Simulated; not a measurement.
# The substitutional impurity Cl_O in SiO2 (P3_221) at charge +1, part 2 of 2

Aim: the structure, spin and electronic states of Cl_O in SiO2 (P3_221) with charge +1. The model is a cell of 72 host atoms with 1 O taken out and 1 Cl put in.

Plane-wave PAW DFT, PBEsol; relaxation and single points of a defect supercell at fixed charge in a uniform background.

So far: The structure; Relaxing the atoms, PBEsol.

**3. Single point**

Level of this step: plane-wave PAW DFT, PBEsol; single point of a charged defect supercell on the structure relaxed with PBEsol.

The relaxed structure is kept and the sampling changed to a 2×2×2 shifted mesh. This run also reports how far each state near the gap is spread.

The sampling is now a 2×2×2 shifted mesh.

Input file qp1.point/input.yaml:

```yaml
crystal:
  checkpoint: "../qp1.relax.run"
  host: checkpoint
total_charge: 1
basis:
  ecutwfc: 420
  xc_grid: 2
hamiltonian:
  xc: pbesol
kpoints:
  mp_grid: { grid: [2, 2, 2], shift: [0.5, 0.5, 0.5] }
scf:
  occupations: { method: fermi_dirac, width: 0.01 }
  max_iter: 60
output:
  forces: true
  eigenvalues: true
  charged_corrections:
    epsilon: [2.49, 2.49, 2.52]
    static_epsilon: [4.62, 4.62, 4.85]
    defect_position: [0.293451, 0.427731, 0.440576]
  eigenstates: { localisation: true }
  populations: true
  band_densities: [{ bands: [v1, v1] }, { bands: [c1, c1] }]
  write_density: true
  write_potential: true
  volumetric_format: npy
  elf: true
checkpoint:
  read: "../qp1.relax.run"
  write: "../qp1.point.run"
  compress: false
  write_wavefunctions: false
  write_every: 100000
```

The run is started by

```sh
$ dft run input.yaml --threads 8 --pin off --max-ram 22609MiB --backend cpu --events-out ev --progress --plain --runs-dir out
```

Numbers of over 12 decimals in the logs are rounded to 6 here.

Output:

```text
[...]
crystal.checkpoint: the structure is that of <dir>, a `relax` run, at its step 8: its result, under pbesol at a charge of 1 e; 72 atoms read, 0 with a starting moment; crystal.structure_sha256 for this input is
[...]
Crystal: 72 atoms, lattice volume = 922.944 Å³
Basis set: ecut = 420 eV, 18049 PW (Γ), exchange–correlation on 144×144×150 points (8 copies of the dense FFT grid, shifted against one another)
Bands: 264, of which v1, the nominal top of the filled ones, is band 192 counted from 1 (191 counted from 0)
Symmetry: 1 space group operations
[...]
k-points: 4 of 8 (time reversal used)
[...]
Stability of the state it starts from, as read at its close in the unpolarized treatment: not read negative (Ritz values of 1 − χ₀K, real part plus size of imaginary part, from 1.0 to 1.2, by its mixing steps under no symmetry)
[...]
iter 1 solved again at ethr=2.61e-7 eV; its pass at ethr=3.10e-3 eV (dr2=1.00e-3 eV) is discarded
[...]
SCF iter   4: F=-42422.604171 eV  HF=-42422.604171 eV  |F-HF|=2.33e-8  |Δ(HF+E_count)|=   9.50e-8  Δρ=2.52e-6  dr2=5.38e-8  ethr=2.60e-11  ⟨swp⟩=9.8  Hψ=7555  notcnv=0
SCF 1 converged in 4 iterations: F = -42422.604171 eV  dr2 = 5.38e-8
[...]
SCF converged after 4 iterations
Free energy (F): -42422.604171 eV
[...]
Internal energy: -42422.604171 eV  (E = F + TS)
E sigma→0 (E₀):  -42422.604171 eV
Fermi energy:    5.401465 eV
[...]
--- Forces (eV/Å), atoms counted from 1 ---
  atom   1  Si    -0.00347160    -0.00843808    -0.00176901
  atom   2  Si    -0.00060836    -0.00147014    -0.00137078
  [... 1 atom left out ...]
  atom   4  O     -0.00509136     0.01027431     0.00281642
  atom   5  Cl    -0.00180268     0.00921313    -0.00443074
  [... 1 atom left out ...]
  atom   7  O      0.00134962    -0.00494220     0.00297522
  [... 3 atoms left out ...]
  atom  11  Si    -0.00533248    -0.00508475     0.00300298
  [... 3 atoms left out ...]
  atom  15  O      0.00752888     0.00098793    -0.00599791
  [... 1 atom left out ...]
  atom  17  O     -0.00716315    -0.00412399    -0.00040790
  [... 3 atoms left out ...]
  atom  21  Si    -0.00695143    -0.00761161     0.00533527
  [... 3 atoms left out ...]
  atom  25  O     -0.00080721    -0.00402568     0.00329712
  [... 1 atom left out ...]
  atom  27  O      0.00625392     0.00612653    -0.01040541
  [... 8 atoms left out ...]
  atom  36  O      0.00853655     0.00163133     0.00039715
  [... 36 atoms left out ...]
  max |Σ_I F_I| component: 6.72e-5 eV/Å
[...]
F Makov-Payne    = n/a  (the rows are of the electrons' constant alone; dft place-levels tells what screens the charge)
[...]
--- Band table (eV) ---
[...]
[... further k-points left out ...]
--- Löwdin populations: 72 sites ---
  site symbol       q [e]
     0     Si      2.2252
     1     Si      2.2281
  [... 1 atom left out ...]
     3      O      6.7478
     4     Cl      7.0057
  [... 1 atom left out ...]
     6      O      6.7485
  [... 3 atoms left out ...]
    10     Si      2.3270
  [... 3 atoms left out ...]
    14      O      6.7515
  [... 1 atom left out ...]
    16      O      6.7635
  [... 3 atoms left out ...]
    20     Si      2.3269
  [... 3 atoms left out ...]
    24      O      6.7516
  [... 1 atom left out ...]
    26      O      6.7559
  [... 8 atoms left out ...]
    35      O      6.7756
  [... 36 atoms left out ...]
  spilling = 0.013680 (of n_electrons = 384.000000)
--- Band densities, each state counted as filled ---
  window                                       electrons  max residual (eV)  cut levels
  bands: [v1, v1]                               2.000000             3.0e-9           0
  bands: [c1, c1]                               2.000000             9.6e-5           0
```

Elapsed: 41 s, on 8 threads of Arm Neoverse V2, shared host; peak memory 4.4 GiB; 5.3 min of CPU time.

Reading the cycles: dr2 is the Hartree energy of the density residual (eV), the measure of convergence; HF is the Harris–Foulkes estimate of the energy, which meets the free energy F at convergence.

Under PBEsol at a 2×2×2 shifted mesh the largest force component on this structure is 0.01 eV/Å.

From eigenstates.tsv, first k-point; energies on the run's zero. The participation number counts the atoms that a state is spread over, of 72; bands count from 0.

```tsv
spin	band	energy (eV)	occupation	participation	largest share on	share
both	186	2.278	2.00	38.2	O70	0.05
both	187	2.318	2.00	34.4	O41	0.06
both	188	2.362	2.00	33.3	O26	0.06
both	189	2.380	2.00	33.4	O14	0.06
both	190	2.423	2.00	36.3	O72	0.05
both	191	2.430	2.00	24.7	O52	0.08
both	192	8.637	0.00	17.8	Cl5	0.13
both	193	9.014	0.00	7.3	Cl5	0.28
both	194	9.253	0.00	30.6	Cl5	0.10
both	195	9.582	0.00	45.6	Si11	0.06
both	196	9.698	0.00	39.3	Cl5	0.07
```

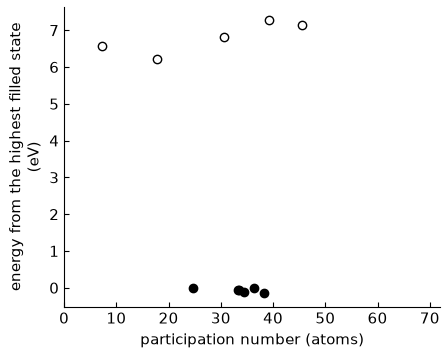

States next to the filling edge at the first k-point: energy against spread. Filled marks are occupied, open marks empty.

Under PBEsol at the first k-point of a 2×2×2 shifted mesh, the highest filled state is spread over 25 of 72 atoms, and the lowest empty one, 6.21 eV above it, is spread over 18 of 72 atoms.

Löwdin populations of the atoms near the centre, and their excess over far atoms of the same element, which can also hold differences between inequivalent host sites (the log counts sites from 0):

```tsv
atom	distance from the centre (Å)	electrons	excess
Cl5	0.54	7.006	-
Si11	1.94	2.327	0.098
Si21	1.98	2.327	0.098
O4	2.66	6.748	-0.021
O7	2.68	6.748	-0.020
O15	2.72	6.752	-0.017
O25	2.77	6.752	-0.017
O17	2.87	6.763	-0.005
```

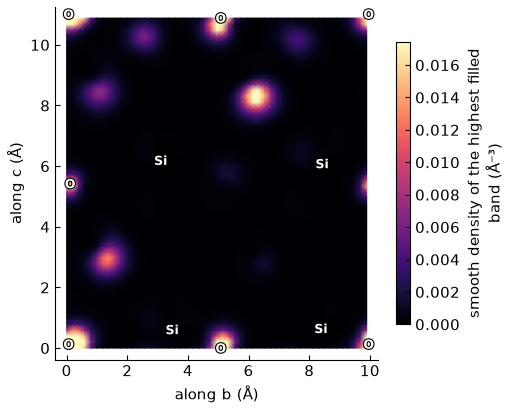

Smooth density of the highest filled band in the bc plane at fractional x = 0.294, through the centre, with atoms of Si and O within 0.45 Å of it.

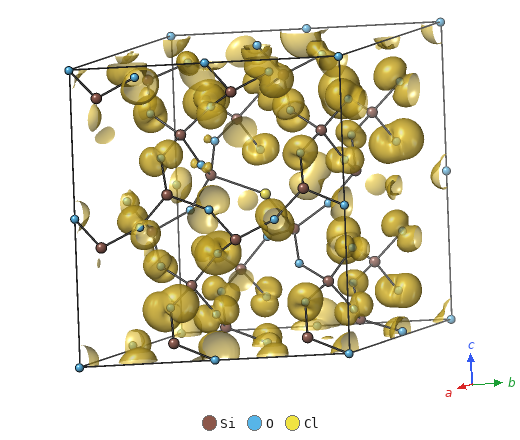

Surface of smooth density of the highest filled band = 0.0075 Å⁻³, which holds about 70 % of the integral of its size. Bonds to atoms that aren't drawn are left out.

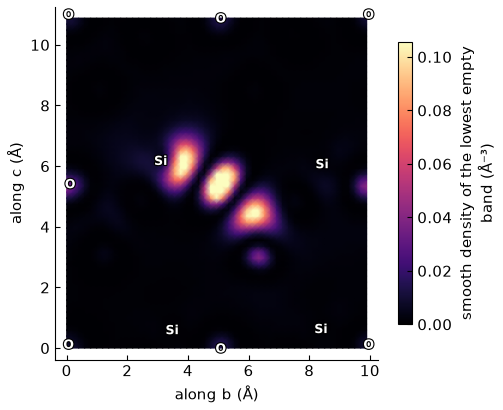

Smooth density of the lowest empty band in the bc plane at fractional x = 0.294, through the centre, with atoms of Si and O within 0.45 Å of it.

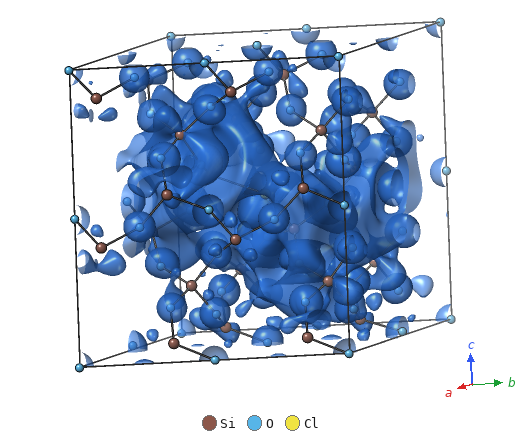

Surface of smooth density of the lowest empty band = 0.0019 Å⁻³, which holds about 70 % of the integral of its size. Bonds to atoms that aren't drawn are left out.

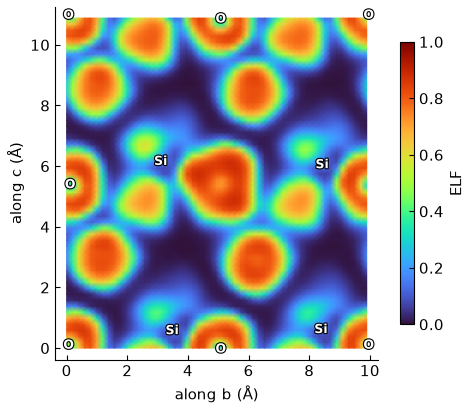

ELF in the bc plane at fractional x = 0.294, through the centre, with atoms of Si and O within 0.45 Å of it. It is the smooth field of the valence electrons, not physical close to the nuclei.

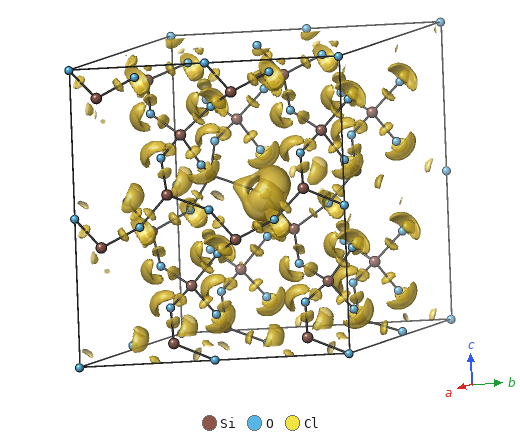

Surface of ELF = 0.84. Bonds to atoms that aren't drawn are left out.

**4. A twin run**

The first relaxation is repeated from undisplaced atoms, with a change in its input.

Input file qp1.try0/input.yaml:

```yaml
crystal:
  lattice:
    - [4.94798667, 0.0, 0.0]
    - [-2.47399333, 4.28508215, 0.0]
    - [0.0, 0.0, 5.44123921]
  atoms:
    - { symbol: Si, position: [0.0, 0.47037431, 0.33333333] }
    - { symbol: Si, position: [0.52962569, 0.52962569, 0.0] }
    - { symbol: Si, position: [0.47037431, 0.0, 0.66666667] }
    - { symbol: O, position: [0.1456078, 0.73306497, 0.54780649] }
    - { symbol: O, position: [0.58745717, 0.8543922, 0.88113982] }
    - { symbol: O, position: [0.26693503, 0.41254283, 0.21447315] }
    - { symbol: O, position: [0.41254283, 0.26693503, 0.78552685] }
    - { symbol: O, position: [0.8543922, 0.58745717, 0.11886018] }
    - { symbol: O, position: [0.73306497, 0.1456078, 0.45219351] }
  supercell: [2, 2, 2]
  defects: [{ substitution: { at: 4, symbol: Cl } }]
total_charge: 1
basis:
  ecutwfc: 420
  xc_grid: 2
hamiltonian:
  xc: pbesol
kpoints:
  mp_grid: { grid: [1, 1, 1], shift: [0.25, 0.25, 0.25] }
scf:
  occupations: { method: fermi_dirac, width: 0.01 }
  max_iter: 60
output:
  forces: true
  charged_corrections:
    epsilon: [2.49, 2.49, 2.52]
    static_epsilon: [4.62, 4.62, 4.85]
    defect_position: [0.293451, 0.427731, 0.440576]
relax:
  f_tol: 0.02
  max_steps: 40
  escape_saddle: false
```

Output:

```text
[...]
Crystal: 72 atoms, lattice volume = 922.944 Å³
Basis set: ecut = 420 eV, 18049 PW (Γ), exchange–correlation on 144×144×150 points (8 copies of the dense FFT grid, shifted against one another)
Bands: 264, of which v1, the nominal top of the filled ones, is band 192 counted from 1 (191 counted from 0)
Symmetry: 1 space group operations
[...]
k-points: 1
[...]
SCF iter   1: F=—  HF=-42413.601728 eV  |F-HF|=—  |Δ(HF+E_count)|=         —  Δρ=7.30e-3  dr2=4.46e-1  ethr=1.77e-3  ⟨swp⟩=8.0  Hψ=1438  notcnv=0  defer=10
[...]
SCF iter   7: F=-42413.453428 eV  HF=-42413.453429 eV  |F-HF|=2.51e-7  |Δ(HF+E_count)|=   8.43e-6  Δρ=1.35e-5  dr2=1.48e-6  ethr=2.60e-9  ⟨swp⟩=4.0  Hψ=796  notcnv=0
SCF 1 converged in 7 iterations: F = -42413.453428 eV  dr2 = 1.48e-6
[...]
relax step   1: F+E_penalty+E_count = -42413.45342846 eV  Δ(F+E_penalty+E_count) = +0.000e0 eV  max|allowed force component| = 2.226e1 eV/Å  Δτ_max = 0.0000 Å  (7 SCF iters, dr2 threshold 1.00e-5 eV, accepted)
[...]
relax step   2: F+E_penalty+E_count = -42420.38371155 eV  Δ(F+E_penalty+E_count) = -6.930e0 eV  max|allowed force component| = 7.625e0 eV/Å  Δτ_max = 0.1983 Å  (7 SCF iters, dr2 threshold 1.00e-4 eV, accepted)
[...]
relax step   5: F+E_penalty+E_count = -42422.49192825 eV  Δ(F+E_penalty+E_count) = +5.575e-2 eV  max|allowed force component| = 5.736e-1 eV/Å  Δτ_max = 0.1808 Å  (8 SCF iters, dr2 threshold 9.81e-6 eV, rejected (line search))
[...]
relax step   9: F+E_penalty+E_count = -42422.61516847 eV  Δ(F+E_penalty+E_count) = -2.680e-4 eV  max|allowed force component| = 6.198e-3 eV/Å  Δτ_max = 0.0092 Å  (6 SCF iters, accepted)
NSCF: frozen V_eff on 1 k-points
[...]
SCF converged after 6 iterations
Free energy (F): -42422.615168 eV
[...]
Internal energy: -42422.615168 eV  (E = F + TS)
E sigma→0 (E₀):  -42422.615168 eV
Fermi energy:    5.536112 eV
[...]
--- Forces (eV/Å), atoms counted from 1 ---
  atom   1  Si     0.00084396    -0.00042544     0.00233089
  atom   2  Si    -0.00113279     0.00148155     0.00083717
  [... 1 atom left out ...]
  atom   4  O     -0.00195210    -0.00106593    -0.00453730
  atom   5  Cl     0.00521574    -0.00307718    -0.00605546
  [... 1 atom left out ...]
  atom   7  O     -0.00136624    -0.00399131    -0.00018968
  [... 3 atoms left out ...]
  atom  11  Si    -0.00356450     0.00377459     0.00178585
  [... 3 atoms left out ...]
  atom  15  O      0.00120348    -0.00337495    -0.00100177
  [... 1 atom left out ...]
  atom  17  O      0.00241765    -0.00027501     0.00619772
  [... 3 atoms left out ...]
  atom  21  Si    -0.00018934    -0.00129093     0.00278633
  [... 3 atoms left out ...]
  atom  25  O     -0.00185899     0.00185677     0.00149991
  [... 1 atom left out ...]
  atom  27  O     -0.00160575     0.00119635    -0.00295134
  [... 8 atoms left out ...]
  atom  36  O     -0.00192908    -0.00068967     0.00147783
  [... 36 atoms left out ...]
  max |Σ_I F_I| component: 4.28e-5 eV/Å
[...]
--- Band table (eV) ---
[...]
--- Relaxed structure (9 steps of the walk, 8 accepted, 0 SCFs on fresh bases) ---
  F+E_penalty+E_count = -42422.61516847 eV   max|allowed force component| = 6.198e-3 eV/Å
  atoms:
    - { symbol: Si, position: [-0.001997, 0.231039, 0.163974] }
    - { symbol: Si, position: [0.267636, 0.270513, -0.001674] }
    [... 1 atom left out ...]
    - { symbol: O, position: [0.069331, 0.360404, 0.276700] }
    - { symbol: Cl, position: [0.353827, 0.468009, 0.447486] }
    [... 1 atom left out ...]
    - { symbol: O, position: [0.195998, 0.127024, 0.390612] }
    [... 3 atoms left out ...]
    - { symbol: Si, position: [0.259880, 0.232563, 0.511047] }
    [... 3 atoms left out ...]
    - { symbol: O, position: [0.132863, 0.202994, 0.612306] }
    [... 1 atom left out ...]
    - { symbol: O, position: [0.421945, 0.259717, 0.562643] }
    [... 3 atoms left out ...]
    - { symbol: Si, position: [0.222378, 0.518535, 0.312170] }
    [... 3 atoms left out ...]
    - { symbol: O, position: [0.195740, 0.639349, 0.390043] }
    [... 1 atom left out ...]
    - { symbol: O, position: [0.352797, 0.583306, 0.207976] }
    [... 8 atoms left out ...]
    - { symbol: O, position: [0.367189, 0.576131, 0.725430] }
    [... 36 atoms left out ...]
```

Run time: 57 s. Hardware: 8 threads; peak memory 1.6 GiB.

The change under test: symmetric start. Keys that steer the run, such as step limits, occupations and the start, can differ too, as the input shows.

Relaxation path:

```tsv
step	energy less that of the first step (eV)	largest force component (eV/Å)
1	0.0000	22.2573
2	-6.9303	7.6252
3	-8.7079	2.3453
4	-9.0942	0.3962
5	-9.0385	0.5736
6	-9.1505	0.0770
7	-9.1599	0.0580
8	-9.1615	0.0208
9	-9.1617	0.0062
```

Relaxation step 5 was tried and not accepted.

The atoms that moved most (Å):

```tsv
atom	dx	dy	dz	length
Cl5	0.393	0.350	0.075	0.531
Si21	-0.218	0.159	-0.230	0.355
Si11	0.111	-0.276	0.120	0.321
O17	0.116	-0.291	0.035	0.316
O27	-0.188	0.090	-0.197	0.287
O32	-0.181	-0.003	0.141	0.230
Si46	0.141	-0.135	0.092	0.216
O18	0.133	-0.104	0.134	0.216
```

With the change (symmetric start) the relaxation ends 0.000 eV below the first, level with it.

From the caveats of place-levels on the PBEsol run of this state at a 2×2×2 shifted mesh, each cut to its opening words:

- charge +1: it parts from the run at its places by a charge that spreads by about 2.9 Å along one vector (1.5 Å or more is wide), by its potential at epsilon [2.49, 2.49, [...]
- charge +1: its displacements don't fall off away from the defect: farther atoms stand 0.066 Å off the host's places

The relaxation ends 127 meV an atom lower, with a largest force component of 0.0062 eV/Å.

**5. Summary of results**

```
charge                                                                 : +1
total moment                                                           : none, the run has no spin polarisation
energy gained in the first finished relaxation of this state as set up : 10.98 eV, from the randomly displaced start
largest displacement from the ideal sites                              : 0.53 Å
neighbours of Cl5                                                      : Si 2.15, Si 2.18, O 2.77, O 2.85, O 2.89, O 2.99, O 3.03 Å
move of Cl5 off its site                                               : 0.53 Å
highest filled state at the first k-point                              : spread over 25 of 72 atoms
lowest empty state at the first k-point                                : 6.21 eV above it, spread over 18 of 72 atoms
```

**Reading.** At charge +1 the cell relaxes by 10.98 eV from its start (a figure that depends in part on that start) in its first finished relaxation; after the last one (PBEsol) atoms stand up to 0.53 Å from the ideal sites; at the first k-point the highest filled state is spread over 25 of 72 atoms and the lowest empty one lies 6.21 eV above it. place-levels (PBEsol) holds charge +1 at 0 μB, and puts (+1/0) at 4.61 eV above the valence top, with a gap of 5.72 eV. The energy fell by 10.979 eV from the randomly displaced start; against the sites as typed, Cl5 ends farthest off, by 0.53 Å, once the mean shift is taken out. Against a neutral run at the same places, place-levels reads the difference in charge as wide (2.86 Å where it is widest against the cell, wide from 1.48 Å); the carrier so read can be that of either run. With the change (symmetric start) the relaxation ends 0.000 eV below the first, level with it. What this leaves open: PBEsol makes the gap too small and tends to spread out bound carriers.

[Logs are printed without paths, hosts, clocks, repeated set-up lines and the standing remarks that a program may print on its own settings, such as how far it seeks lower states.]

[Hosts, paths, dates, database ids (printed as entryN), source tags and the programs' standing remarks are cut or masked in the printed files.]

[A defect's name tells the site on which it was built; relaxed atoms can leave that site.]

[For some hosts the program warned that the k-mesh of the response run may be too coarse for force constants and the static dielectric constant; such warnings are not shown here.]
